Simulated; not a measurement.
Pt: geometry relaxation

- system: Pt (I4/mmm, 2 atoms in the cell)
- method: DFT PBE, scalar-relativistic, plane waves, PAW, no spin polarisation

The structure derives from a Materials Project entry. It belongs to a series of runs on one base structure; here: film's bulk on the substrate's plane, third vector and atoms relaxed.

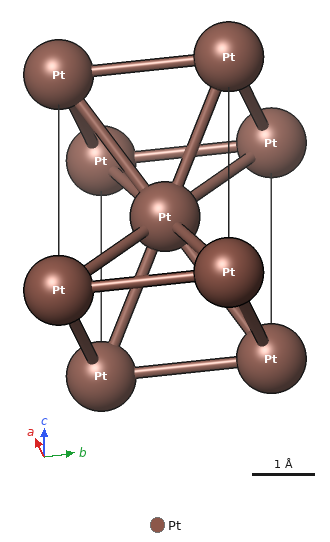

Fig. 1: The structure as given in the input (ball-and-stick view of the reduced cell, seen at an oblique angle).

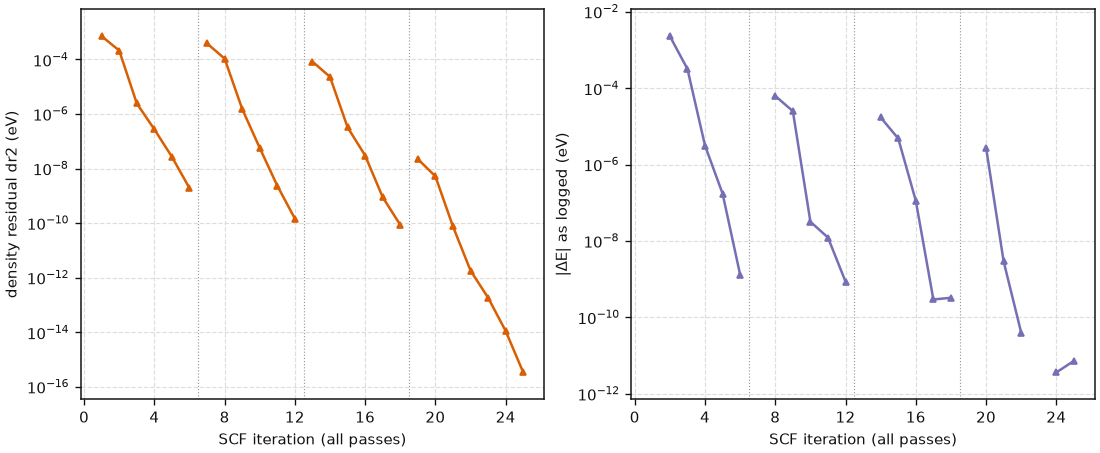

Fig. 2: Convergence of the self-consistent field: density residual dr2 and size of the energy change against the SCF iteration. The dotted lines part the SCF passes of the relaxation: geometry steps, rejected trials and re-solves on a re-selected basis. The passes take 6, 6, 6 and 7 iterations.

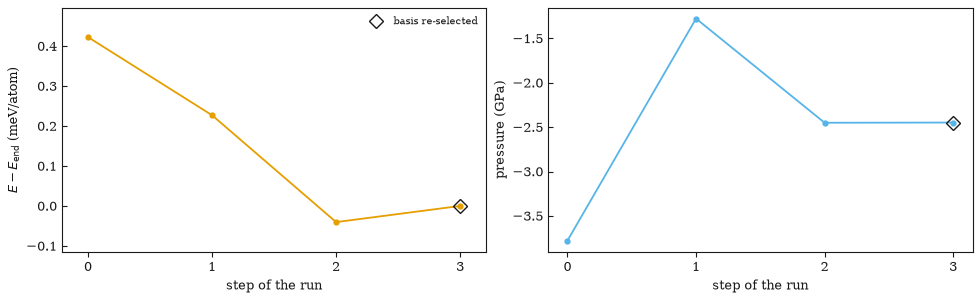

Fig. 3: Progress of the relaxation, step by step (the first geometry is step 0 here and step 1 in the log).

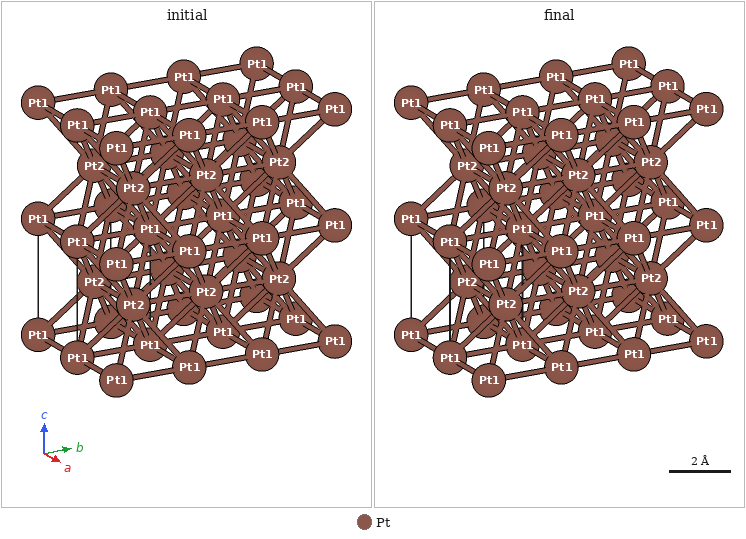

Fig. 4: Before (left) and after (right) the relaxation, at one scale (ball-and-stick view of the reduced cell, repeated 2 × 3 × 2, seen at an oblique angle). Over 2 geometry steps the energy falls by 0.5 meV per atom. All forces vanish by symmetry, so only the cell relaxes. Pressure: −3.78 GPa at the start and −2.45 GPa at the end. No atom moves by more than 0.005 Å relative to the cell. The volume changes by −0.6 %, with a = b 2.803 → 2.796 Å (−0.3 %), c stays at 4.053 Å, γ 92.6° → 92.9°. Among the contacts that change: Pt1–Pt1 2.803 → 2.796 Å. The space group stays I4/mmm (No. 139). A last SCF at the same geometry on a re-selected plane-wave basis shifts the energy by +0.0 meV per atom. (Atoms are counted from 1 in the order of the input.)

The input and output of the run follow.

**Input file**
```yaml
crystal:
  lattice:
    - [4.0529671166, 0.0, 0.0]
    - [0.0, 4.0529671166, 0.0]
    - [-2.0264835583, 0.0, 1.9365867137]
  atoms:
    - { symbol: Pt, position: [0.0, 0.0, 0.0] }
    - { symbol: Pt, position: [0.5, 0.5, 0.0] }
basis:
  ecutwfc: 420
kpoints:
  mp_grid: { grid: [9, 9, 18] }
hamiltonian:
  xc: pbe
scf:
  occupations: { method: gaussian, width: 0.1 }
output:
  forces: true
  stress: true
  eigenvalues: true
relax:
  adjacent_minimum: "off"
  f_tol: 0.01
  max_steps: 50
  cell: { fix: [a, b, gamma], stress_tol: 0.1 }
```

Launched with:
```bash
dft run input.yaml --threads 4 --pin off --max-ram 8192MiB --backend cpu --events-out ev --progress --plain --runs-dir out
```

**What the program printed**
```
Engine: dft, x86_64-unknown-linux-gnu
Pseudopotentials: kind: paw
Pseudopotential: Pt, paw, valence charge 18, recommended cutoff 420 eV (normal), Pt.paw
Functional definition: PBE
  parameter kappa = 0.804
  parameter beta = 0.06672455060314922
  exchange = pbe_x(kappa = kappa, mu = beta*pi^2/3)
  correlation = pbe_c(beta = beta)
Crystal: 2 atoms, lattice volume = 31.811 Å³
Basis set: ecut = 420 eV, 637 PW (Γ), exchange–correlation on 60×60×40 points (8 copies of the dense FFT grid, shifted against one another)
Bands: 22, of which v1, the nominal top of the filled ones, is band 18 counted from 1 (17 counted from 0)
Symmetry: 16 space group operations
Space group: I4/mmm (ITA 139), of the structure as read, at distance tolerance 3.2e-5 Å
k-points: 250 of 1458
Non-local potential: Pt, projectors of the file, l = 0: 3, l = 1: 2, l = 2: 2, l = 3: 1
PAW form: soft (Blöchl's): semilocal exchange-correlation on the pseudo side does not see the compensation charge
PAW one-centre angular grid: Pt, 590 points (default); XC on 64 Gauss nodes
Initial density: superposition of atomic densities (neutral atoms: chi_scale 0, normalization atom), corrected by the library's trained network
Initial wavefunctions: pseudopotential atomic-orbital guess
Functional: x = pbe(κ = 0.804, μ = 0.2195149727645171), c = pbe(β = 0.06672455060314922)
SCF iter   1: F=—  HF=-25046.017837 eV  |F-HF|=—  |Δ(HF+E_count)|=         —  Δρ=3.47e-3  dr2=7.10e-4  ethr=1.77e-3  ⟨swp⟩=4.9  Hψ=20868  notcnv=0
preconditioner: auto → Kerker (q_TF=auto, 2.785 Å⁻¹)  [metal: Δε(μ)=0.012 eV  Ē_g=8.859 eV  σ=0.100 eV  W_gap=0.07  n_scr=14 (ndim 8)  ℏωp=29.4 eV  f_vac=0.000  D(μ)=4.11/eV (n_scr^D=58)]
SCF iter   2: F=—  HF=-25046.020119 eV  |F-HF|=—  |Δ(HF+E_count)|=   2.28e-3  Δρ=1.88e-3  dr2=2.12e-4  ethr=1.97e-6  ⟨swp⟩=2.7  Hψ=12023  notcnv=0
SCF iter   3: F=—  HF=-25046.020436 eV  |F-HF|=—  |Δ(HF+E_count)|=   3.17e-4  Δρ=1.57e-4  dr2=2.44e-6  ethr=5.90e-7  ⟨swp⟩=2.0  Hψ=7933  notcnv=0
SCF iter   4: F=—  HF=-25046.020433 eV  |F-HF|=—  |Δ(HF+E_count)|=   3.14e-6  Δρ=4.02e-5  dr2=2.74e-7  ethr=6.79e-9  ⟨swp⟩=2.6  Hψ=9051  notcnv=0
iter 5 did not close the SCF: its close was put off for the readings that it lacked (scf_convergence_deferred on its scf_iter line)
SCF iter   5: F=-25046.020433 eV  HF=-25046.020433 eV  |F-HF|=1.02e-9  |Δ(HF+E_count)|=   1.74e-7  Δρ=9.63e-6  dr2=2.69e-8  ethr=7.60e-10  ⟨swp⟩=2.1  Hψ=7025  notcnv=0
SCF iter   6: F=-25046.020433 eV  HF=-25046.020433 eV  |F-HF|=1.86e-10  |Δ(HF+E_count)|=   1.31e-9  Δρ=2.86e-6  dr2=1.91e-9  ethr=7.46e-11  ⟨swp⟩=2.1  Hψ=17234  notcnv=0
SCF 1 converged in 6 iterations: F = -25046.020433 eV  dr2 = 1.91e-9
  greatest PAW one-centre occupation: 1.000 electrons in one spin orbital (limit 2), on the Pt atom at site 1 (counted from 0), in its partial waves of l = 0
relax step   1: F+E_penalty+E_count = -25046.02043283 eV  Δ(F+E_penalty+E_count) = +0.000e0 eV  max|allowed force component| = 1.538e-29 eV/Å  Δτ_max = 0.0000 Å  P = -3.779 GPa  Ω = 31.811 Å³  fix = [a, b, gamma]  reactions: a -4.901, b -4.901 GPa  (6 SCF iters, dr2 threshold 1.00e-7 eV, accepted)
Crystal: 2 atoms, lattice volume = 31.487 Å³
Basis set: ecut = 420 eV, 629 PW (Γ), exchange–correlation on 60×60×40 points (8 copies of the dense FFT grid, shifted against one another)
Initial density: handed on by an earlier stage of this run
Initial wavefunctions: those handed on with the density
iter 1 solved again at ethr=1.31e-6 eV; its pass at ethr=3.10e-3 eV (dr2=4.72e-4 eV) is discarded
SCF iter   1: F=—  HF=-25046.020911 eV  |F-HF|=—  |Δ(HF+E_count)|=         —  Δρ=2.27e-3  dr2=3.87e-4  ethr=1.31e-6  ⟨swp⟩=2.0  Hψ=31291  notcnv=0
preconditioner: auto → Kerker (q_TF=auto, 2.790 Å⁻¹)  [metal: Δε(μ)=0.006 eV  Ē_g=8.921 eV  σ=0.100 eV  W_gap=0.04  n_scr=14 (ndim 8)  ℏωp=29.6 eV  f_vac=0.000  D(μ)=4.13/eV (n_scr^D=58)]
SCF iter   2: F=—  HF=-25046.020849 eV  |F-HF|=—  |Δ(HF+E_count)|=   6.24e-5  Δρ=1.15e-3  dr2=1.07e-4  ethr=1.07e-6  ⟨swp⟩=1.0  Hψ=5500  notcnv=0
SCF iter   3: F=—  HF=-25046.020824 eV  |F-HF|=—  |Δ(HF+E_count)|=   2.50e-5  Δρ=9.91e-5  dr2=1.53e-6  ethr=2.96e-7  ⟨swp⟩=1.5  Hψ=6479  notcnv=0
iter 4 did not close the SCF: its close was put off for the readings that it lacked (scf_convergence_deferred on its scf_iter line)
SCF iter   4: F=-25046.020824 eV  HF=-25046.020824 eV  |F-HF|=6.30e-9  |Δ(HF+E_count)|=   3.19e-8  Δρ=1.72e-5  dr2=5.68e-8  ethr=4.24e-9  ⟨swp⟩=2.2  Hψ=10001  notcnv=0
iter 5 did not close the SCF: its close was put off for the readings that it lacked (scf_convergence_deferred on its scf_iter line)
SCF iter   5: F=-25046.020824 eV  HF=-25046.020824 eV  |F-HF|=7.49e-10  |Δ(HF+E_count)|=   1.23e-8  Δρ=3.36e-6  dr2=2.34e-9  ethr=1.58e-10  ⟨swp⟩=2.1  Hψ=8041  notcnv=0
SCF iter   6: F=-25046.020824 eV  HF=-25046.020824 eV  |F-HF|=7.28e-12  |Δ(HF+E_count)|=  8.66e-10  Δρ=7.74e-7  dr2=1.46e-10  ethr=6.49e-12  ⟨swp⟩=1.0  Hψ=13832  notcnv=0
the search or the solves at the SCF's close seem to have found levels that the self-consistency loop had missed (the run counts 1). By its estimate they hold under 1e-12 electrons; where the run keeps them, the occupations were computed again with them
SCF 2 converged in 6 iterations: F = -25046.020824 eV  dr2 = 1.46e-10
relax step   2: F+E_penalty+E_count = -25046.02082402 eV  Δ(F+E_penalty+E_count) = -3.912e-4 eV  max|allowed force component| = 1.780e-29 eV/Å  Δτ_max = 0.0000 Å  P = -1.277 GPa  Ω = 31.487 Å³  energy of the carried Pulay correction = +1.416e-4 eV  fix = [a, b, gamma]  reactions: a -2.569, b -2.569 GPa  (6 SCF iters, dr2 threshold 2.00e-7 eV, accepted)
Crystal: 2 atoms, lattice volume = 31.636 Å³
iter 1 solved again at ethr=5.09e-7 eV; its pass at ethr=3.10e-3 eV (dr2=1.83e-4 eV) is discarded
SCF iter   1: F=—  HF=-25046.021381 eV  |F-HF|=—  |Δ(HF+E_count)|=         —  Δρ=1.06e-3  dr2=8.35e-5  ethr=5.09e-7  ⟨swp⟩=2.3  Hψ=27510  notcnv=0
preconditioner: auto → Kerker (q_TF=auto, 2.788 Å⁻¹)  [metal: Δε(μ)=0.005 eV  Ē_g=8.901 eV  σ=0.100 eV  W_gap=0.03  n_scr=14 (ndim 8)  ℏωp=29.5 eV  f_vac=0.000  D(μ)=4.11/eV (n_scr^D=58)]
SCF iter   2: F=—  HF=-25046.021364 eV  |F-HF|=—  |Δ(HF+E_count)|=   1.71e-5  Δρ=5.37e-4  dr2=2.29e-5  ethr=2.32e-7  ⟨swp⟩=1.0  Hψ=5500  notcnv=0
SCF iter   3: F=—  HF=-25046.021359 eV  |F-HF|=—  |Δ(HF+E_count)|=   4.81e-6  Δρ=4.29e-5  dr2=3.25e-7  ethr=6.37e-8  ⟨swp⟩=1.0  Hψ=5509  notcnv=0
iter 4 did not close the SCF: its close was put off for the readings that it lacked (scf_convergence_deferred on its scf_iter line)
SCF iter   4: F=-25046.021359 eV  HF=-25046.021359 eV  |F-HF|=4.84e-9  |Δ(HF+E_count)|=   1.13e-7  Δρ=1.10e-5  dr2=3.00e-8  ethr=9.03e-10  ⟨swp⟩=2.5  Hψ=9857  notcnv=0
iter 5 did not close the SCF: its close was put off for the readings that it lacked (scf_convergence_deferred on its scf_iter line)
SCF iter   5: F=-25046.021359 eV  HF=-25046.021359 eV  |F-HF|=2.26e-10  |Δ(HF+E_count)|=  2.95e-10  Δρ=2.45e-6  dr2=8.89e-10  ethr=8.33e-11  ⟨swp⟩=2.2  Hψ=7443  notcnv=0
SCF iter   6: F=-25046.021359 eV  HF=-25046.021359 eV  |F-HF|=2.55e-11  |Δ(HF+E_count)|=  3.27e-10  Δρ=5.67e-7  dr2=8.60e-11  ethr=2.47e-12  ⟨swp⟩=1.0  Hψ=15588  notcnv=0
SCF 3 converged in 6 iterations: F = -25046.021359 eV  dr2 = 8.60e-11
relax step   3: F+E_penalty+E_count = -25046.02135909 eV  Δ(F+E_penalty+E_count) = -5.351e-4 eV  max|allowed force component| = 5.128e-30 eV/Å  Δτ_max = 0.0000 Å  P = -2.451 GPa  Ω = 31.636 Å³  energy of the carried Pulay correction = +7.630e-5 eV  fix = [a, b, gamma]  reactions: a -3.669, b -3.669 GPa  (6 SCF iters, dr2 threshold 2.00e-7 eV, accepted)
Initial wavefunctions: pseudopotential atomic-orbital guess (no wavefunctions were taken with the density)
iter 1 solved again at ethr=4.76e-9 eV; its pass at ethr=3.10e-3 eV (dr2=1.71e-6 eV) is discarded
SCF iter   1: F=—  HF=-25046.021280 eV  |F-HF|=—  |Δ(HF+E_count)|=         —  Δρ=2.04e-5  dr2=2.22e-8  ethr=4.76e-9  ⟨swp⟩=3.9  Hψ=39323  notcnv=0
preconditioner: auto → Kerker (q_TF=auto, 2.788 Å⁻¹)  [metal: Δε(μ)=0.004 eV  Ē_g=8.901 eV  σ=0.100 eV  W_gap=0.02  n_scr=14 (ndim 8)  ℏωp=29.5 eV  f_vac=0.000  D(μ)=4.12/eV (n_scr^D=58)]
SCF iter   2: F=—  HF=-25046.021278 eV  |F-HF|=—  |Δ(HF+E_count)|=   2.79e-6  Δρ=1.03e-5  dr2=5.19e-9  ethr=6.17e-11  ⟨swp⟩=2.3  Hψ=9427  notcnv=0
iter 3 did not close the SCF: its close was put off for the readings that it lacked (scf_convergence_deferred on its scf_iter line)
SCF iter   3: F=-25046.021278 eV  HF=-25046.021278 eV  |F-HF|=2.18e-11  |Δ(HF+E_count)|=   2.93e-9  Δρ=9.54e-7  dr2=7.53e-11  ethr=1.44e-11  ⟨swp⟩=2.2  Hψ=9836  notcnv=0
iter 4 did not close the SCF: its close was put off for the readings that it lacked (scf_convergence_deferred on its scf_iter line)
SCF iter   4: F=-25046.021278 eV  HF=-25046.021278 eV  |F-HF|=3.64e-12  |Δ(HF+E_count)|=  4.00e-11  Δρ=1.02e-7  dr2=1.82e-12  ethr=1.00e-12  ⟨swp⟩=1.0  Hψ=5500  notcnv=0
iter 5 did not close the SCF: its close was put off for the readings that it lacked (scf_convergence_deferred on its scf_iter line)
SCF iter   5: F=-25046.021278 eV  HF=-25046.021278 eV  |F-HF|=3.64e-12  |Δ(HF+E_count)|=    0.00e0  Δρ=2.52e-8  dr2=1.84e-13  ethr=1.00e-12  ⟨swp⟩=1.0  Hψ=5500  notcnv=0
iter 6 did not close the SCF: its close was put off for the readings that it lacked (scf_convergence_deferred on its scf_iter line)
SCF iter   6: F=-25046.021278 eV  HF=-25046.021278 eV  |F-HF|=0.00e0  |Δ(HF+E_count)|=  3.64e-12  Δρ=7.27e-9  dr2=1.11e-14  ethr=1.00e-12  ⟨swp⟩=1.0  Hψ=5500  notcnv=0
SCF iter   7: F=-25046.021278 eV  HF=-25046.021278 eV  |F-HF|=1.82e-11  |Δ(HF+E_count)|=  7.28e-12  Δρ=1.22e-9  dr2=3.36e-16  ethr=1.00e-12  ⟨swp⟩=1.0  Hψ=12000  notcnv=0
SCF 4 converged in 7 iterations: F = -25046.021278 eV  dr2 = 3.36e-16
relax step   4: F+E_penalty+E_count = -25046.02127752 eV  Δ(F+E_penalty+E_count) = +8.157e-5 eV  max|allowed force component| = 9.466e-30 eV/Å  Δτ_max = 0.0000 Å  P = -2.448 GPa  Ω = 31.636 Å³  fix = [a, b, gamma]  reactions: a -3.667, b -3.667 GPa  stress off target by 1.01e-2 GPa on what of the cell is left free  SCF on the basis re-selected at this cell (its energy is not comparable with the rows above)  (7 SCF iters)
basis re-selected at this cell: Δ(F+E_penalty+E_count) = +8.157e-5 eV, ΔP = +0.002 GPa vs the last step (what re-selecting the basis moved, of the pressure what is left beyond the Pulay correction that the steps carried, after the strain that the cell walked since its last selection, with what the two solves' SCF thresholds leave and, on support functions, any second-order correction that the steps lacked; it is no measure of the basis error at this ecutwfc). This SCF's stress stands 1.01e-2 GPa from its target on what of the cell is left free (relax.cell.stress_tol is 1.00e-1 GPa) and its largest allowed force component is 9.47e-30 eV/Å (relax.f_tol is 1.00e-2 eV/Å): within both
SCF converged after 7 iterations
Free energy (F): -25046.021278 eV
Harris-Foulkes:  -25046.021278 eV  (|F-HF|=1.82e-11)
Internal energy: -25046.000671 eV  (E = F + TS)
E sigma→0 (E₀):  -25046.010974 eV
Entropy (-TS):   -0.020606 eV (-10.303 meV/atom)
Fermi energy:    21.945003 eV
--- Per-component energies (eV) ---
  E_band       = -300.597134
  E_kinetic    = 1273.341991
  E_local      = -3048.555190  (includes V_loc(G=0)·N_el)
  E_nonlocal   = 399.673116
  E_hartree    = 1128.111960
  E_xc         = -522.887464
  E_vxc        = -604.773438  (∫ρ·V_xc dr)
  E_paw        = -18907.753913  (= ΣΔE_a)
  E_vpaw       = -576.507946  (= ΣTr[D̂ρ^β])
  E_aug_tail   = 0.000413  (compensation charges beyond the density's cutoff)
  E_ewald      = -5367.931584
  E_smearing   = -0.020606  (= −TS)
  E_closure    = 0.000000  (closes the sum)
  Σ components = -25046.021278   (vs F -25046.021278, Δ=0.00e0)
--- Forces (eV/Å), atoms counted from 1 ---
  atom   1  Pt     0.00000000     0.00000000     0.00000000
  atom   2  Pt     0.00000000    -0.00000000     0.00000000
  max |Σ_I F_I| component: 3.08e-29 eV/Å
--- Stress (GPa, compression-positive) ---
       -3.667427       0.000000       0.000000
        0.000000      -3.667427       0.000000
        0.000000       0.000000      -0.010142
  P = ⅓ Tr σ = -2.4483 GPa (-24.483 kbar)
--- Band table (eV; the first three rows and the last of 250) ---
  k-point 0: bands = ["-76.3745", "-76.3414", "-30.7719", "-30.5529", "-30.5137", "-30.3994", "-30.3994", "-30.3913", "12.2487", "15.3424", "15.8240", "18.2756", "18.2756", "18.8114", "20.1091", "20.7331", "21.9341", "22.1688", "22.6003", "23.5072", "29.9362", "33.3691"]
  k-point 1: bands = ["-76.3733", "-76.3413", "-30.7642", "-30.5533", "-30.5216", "-30.4047", "-30.4047", "-30.4036", "12.4192", "15.4703", "15.9175", "18.3552", "18.3552", "18.6929", "20.1577", "20.6250", "21.5495", "21.7916", "22.1695", "24.6604", "29.6664", "33.2281"]
  k-point 2: bands = ["-76.3699", "-76.3413", "-30.7421", "-30.5546", "-30.5443", "-30.4388", "-30.4200", "-30.4200", "12.9176", "15.8305", "16.1973", "18.3660", "18.5926", "18.5926", "20.2745", "20.2995", "20.3220", "21.3784", "22.1711", "26.2324", "29.0851", "32.7753"]
  k-point 249: bands = ["-76.3517", "-76.3479", "-30.6632", "-30.6408", "-30.5686", "-30.5362", "-30.4760", "-30.4588", "15.9639", "16.5252", "17.6947", "17.7086", "17.9151", "18.3384", "19.4261", "19.6641", "19.8768", "20.3489", "22.7391", "23.4225", "33.0628", "33.9995"]
--- Relaxed structure (3 steps of the walk, 3 accepted, 1 SCFs on fresh bases) ---
  F+E_penalty+E_count = -25046.02127752 eV   max|allowed force component| = 9.466e-30 eV/Å   (the final SCF, on the basis selected at the relaxed cell)
  cell:  # Å, volume = 31.6360 Å³
    - [4.0529671166, 3.997306259830827e-128, 0.0]
    - [3.997306259830827e-128, 4.0529671166, 0.0]
    - [-2.0264835583, -1.9986531299154134e-128, 1.925906309729478]
  atoms:
    - { symbol: Pt, position: [0.0, 0.0, 0.0] }
    - { symbol: Pt, position: [0.5, 0.5, 0.0] }
```

**Trajectory as extended XYZ (Å, eV, eV/Å), 4 frames, from step=1 to step=4**
```
2
Lattice="4.0530 0.0000 0.0000 0.0000 4.0530 0.0000 -2.0265 0.0000 1.9366" Properties=species:S:1:pos:R:3:forces:R:3 step=1 energy=-25046.02043 pressure_GPa=-3.78
Pt    0.0000    0.0000    0.0000    0.0000   0.0000   0.0000
Pt    2.0265    2.0265    0.0000    0.0000   0.0000   0.0000
2
Lattice="4.0530 0.0000 0.0000 0.0000 4.0530 0.0000 -2.0265 0.0000 1.9168" Properties=species:S:1:pos:R:3:forces:R:3 step=2 energy=-25046.02082 pressure_GPa=-1.28
Pt    0.0000    0.0000    0.0000    0.0000   0.0000   0.0000
Pt    2.0265    2.0265    0.0000    0.0000   0.0000   0.0000
2
Lattice="4.0530 0.0000 0.0000 0.0000 4.0530 0.0000 -2.0265 0.0000 1.9259" Properties=species:S:1:pos:R:3:forces:R:3 step=3 energy=-25046.02136 pressure_GPa=-2.45
Pt    0.0000    0.0000    0.0000    0.0000   0.0000   0.0000
Pt    2.0265    2.0265    0.0000    0.0000   0.0000   0.0000
2
Lattice="4.0530 0.0000 0.0000 0.0000 4.0530 0.0000 -2.0265 0.0000 1.9259" Properties=species:S:1:pos:R:3:forces:R:3 step=4 energy=-25046.02128 pressure_GPa=-2.45
Pt    0.0000    0.0000    0.0000    0.0000   0.0000   0.0000
Pt    2.0265    2.0265    0.0000    0.0000   0.0000   0.0000
```

**Summary**

| quantity | value |
| --- | --- |
| outcome | converged |
| space group (tolerance 0.01 Å) | I4/mmm (139) |
| electrons treated | 36 |
| free energy | −25046.0213 eV |
| Fermi energy | 21.945 eV |
| gap on the k-point mesh | none (metallic) |
| pressure | −2.45 GPa |
| final volume | 31.64 Å³ |
| largest force (length of the vector) at the end | under 0.001 eV/Å |
| final cell | a = 4.053 Å, b = 4.053 Å, c = 2.796 Å, α = 90.00°, β = 136.46°, γ = 90.00° |
| hardware | 4 threads of Intel Xeon @ 2.50GHz (Skylake/Cascade Lake), 189 GiB of memory available, shared host |
| wall time | 49 s (CPU time 69 s) |
| peak memory | 0.49 GiB |

**Notes**

Spin–orbit coupling is left out, which matters for Pt.
